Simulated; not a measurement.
## NaSrHfNbO₆: an electron-density study

Space group F-43m; not relaxed (largest force 0.6 eV/Å). The cell comes from a database of computed structures, not from a measurement.

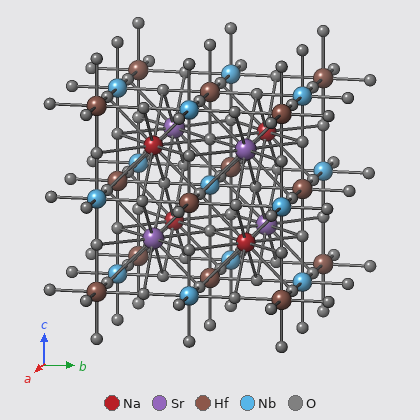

The conventional cell.

Input file:

```
crystal:
  lattice:
    - [0.0, 4.08088287, 4.08088287]
    - [4.08088287, 0.0, 4.08088287]
    - [4.08088287, 4.08088287, 0.0]
  atoms:
    - { symbol: Na, position: [0.75, 0.75, 0.75] }
    - { symbol: Sr, position: [0.25, 0.25, 0.25] }
    - { symbol: Hf, position: [0.0, 0.0, 0.0] }
    - { symbol: Nb, position: [0.5, 0.5, 0.5] }
    - { symbol: O, position: [0.74629105, 0.25370895, 0.25370895] }
    - { symbol: O, position: [0.25370895, 0.74629105, 0.74629105] }
    - { symbol: O, position: [0.74629105, 0.74629105, 0.25370895] }
    - { symbol: O, position: [0.25370895, 0.25370895, 0.74629105] }
    - { symbol: O, position: [0.25370895, 0.74629105, 0.25370895] }
    - { symbol: O, position: [0.74629105, 0.25370895, 0.74629105] }
basis:
  ecutwfc: 420
  fft_grid_basis: typed
kpoints:
  mp_grid: { grid: [6, 6, 6] }
hamiltonian:
  xc: pbe
  pseudopotentials: { kind: paw }
scf:
  occupations: { method: gaussian, width: 0.05 }
output:
  forces: true
  stress: true
  eigenvalues: true
  bader: true
  write_density: true
  volumetric_format: npy
  elf: true
```

Launched as:

```sh
dft run input.yaml --threads 2 --pin off --max-ram 4096MiB --backend cpu --events-out ev --progress --plain --runs-dir out
```

The picture shows the conventional cell (a = 8.16 Å, b = 8.16 Å, c = 8.16 Å, α = 90.00°, β = 90.00°, γ = 90.00°).

The calculation used DFT PBE, scalar-relativistic, plane waves, PAW.

Core electrons are frozen (PAW), so the maps are meaningful between the atoms, not at the nuclei.

Part 1: Bonding charge

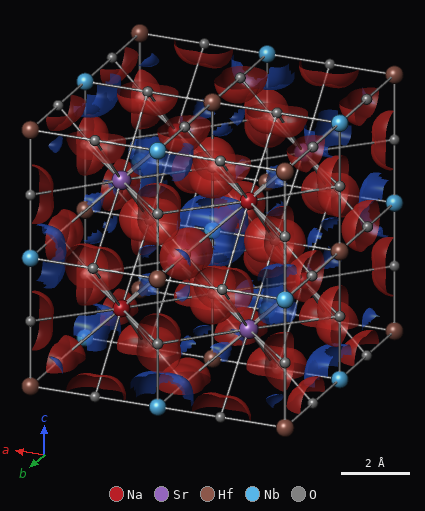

Deformation density (self-consistent density less superposed neutral spherical atoms): red surfaces at +0.1 and blue ones at −0.1 e/Å³, in the conventional cell seen at an oblique angle (the regions close to the nuclei are left out). Cores are masked to 1.0 Å (Na), 1.0 Å (Sr), 1.0 Å (Hf), 1.0 Å (Nb) and 0.6 Å (O).

Question: Where does charge go when the atoms form this crystal?

Answer: Nb–O (2.01 Å): Δρ is +0.03 e/Å³ at the midpoint (inside or at the edge of a masked core, so read it with care). Hf–O (2.07 Å): Δρ is +0.04 e/Å³ at the midpoint (close to a masked core, so read it with care). Na–O (2.89 Å): Δρ is −0.015 e/Å³ at the midpoint, so little or no bond charge builds up halfway. O–Sr (2.89 Å): Δρ is −0.012 e/Å³ at the midpoint, so little or no bond charge builds up halfway. Over the whole cell, outside the masked cores, the largest gain lies at the edge of the masked core of O, and the largest loss lies at the edge of the masked core of Nb. The rearranged charge, half the integral of |Δρ|, is about 0.30 e an atom. Bader charges: Na +0.90, Sr +1.62, Hf +2.61, Nb +2.76 and O −1.31 e.

Part 2: Doping

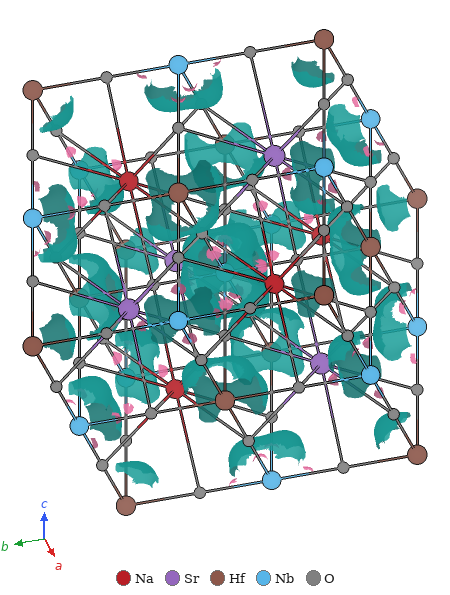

*Where the extra electron sits when 1 electron is added to the 10-atom cell of the calculation (uniform compensating background, atoms fixed); the change of density for each carrier, counted positive where the carrier is: teal surfaces at +0.015 and pink ones at −0.015 1/Å³, in the conventional cell seen at an oblique angle (the regions close to the nuclei are left out). Cores are masked to 1.0 Å (Na), 1.0 Å (Sr), 1.0 Å (Hf), 1.0 Å (Nb) and 0.6 Å (O).*

Question: Describe the change of density.

Answer: Summed over atomic cells sized by the Bader volumes, the added electron divides as O about 60 %, Nb about 20 %, Hf about 10 %, Sr about 10 % and Na little; the most favoured element is Nb, which fills less than 10 % of the volume. Over the whole cell, outside the cores, it is densest at the edge of the masked core of Nb. The counter-flow of charge adds up to under 0.1 e for each carrier. These are shares of the net change, screening included; the states that take the carrier can be more concentrated. This is very heavy doping, far beyond the dilute limit.

Part 3: Taking out a sublattice

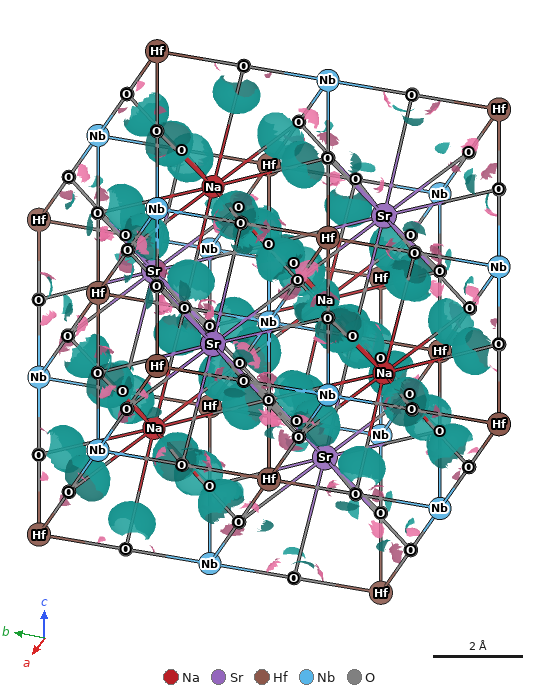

Density of the crystal less the densities of its Na sublattice and of the rest (Sr, Hf, Nb and O), each computed alone with the atoms in place (the rest with spin, the Na sublattice without): teal surfaces at +0.015 and pink ones at −0.015 e/Å³, in the conventional cell seen at an oblique angle (the regions close to the nuclei are left out). Cores are masked to 1.0 Å (Na), 1.0 Å (Sr), 1.0 Å (Hf), 1.0 Å (Nb) and 0.6 Å (O).

Question: How does charge move when the Na sublattice is put in?

Answer: Over the whole cell, outside the masked cores, the largest gain lies at the edge of the masked core of O, and the largest loss lies at the edge of the masked core of O.
About 0.4 e is rearranged for each Na atom.
By Bader's partition Na carries +0.90 e, so it gives electrons to the rest.

Question: What is E(crystal) − E(Na sublattice) − E(rest) for each Na atom?

Answer: E(crystal) − E(Na sublattice) − E(rest) is −4.7 eV for each Na atom (negative: bound). The references are the frozen sublattices, not the elements, so this isn't a formation energy. A moment in a sublattice run without spin would make it less negative.

Run times: 4 timed runs behind this needed 2.6 to 83 s of wall time each, on 2 threads of Arm Neoverse N1. The hosts were shared, so the times are rough. The program was a development build.
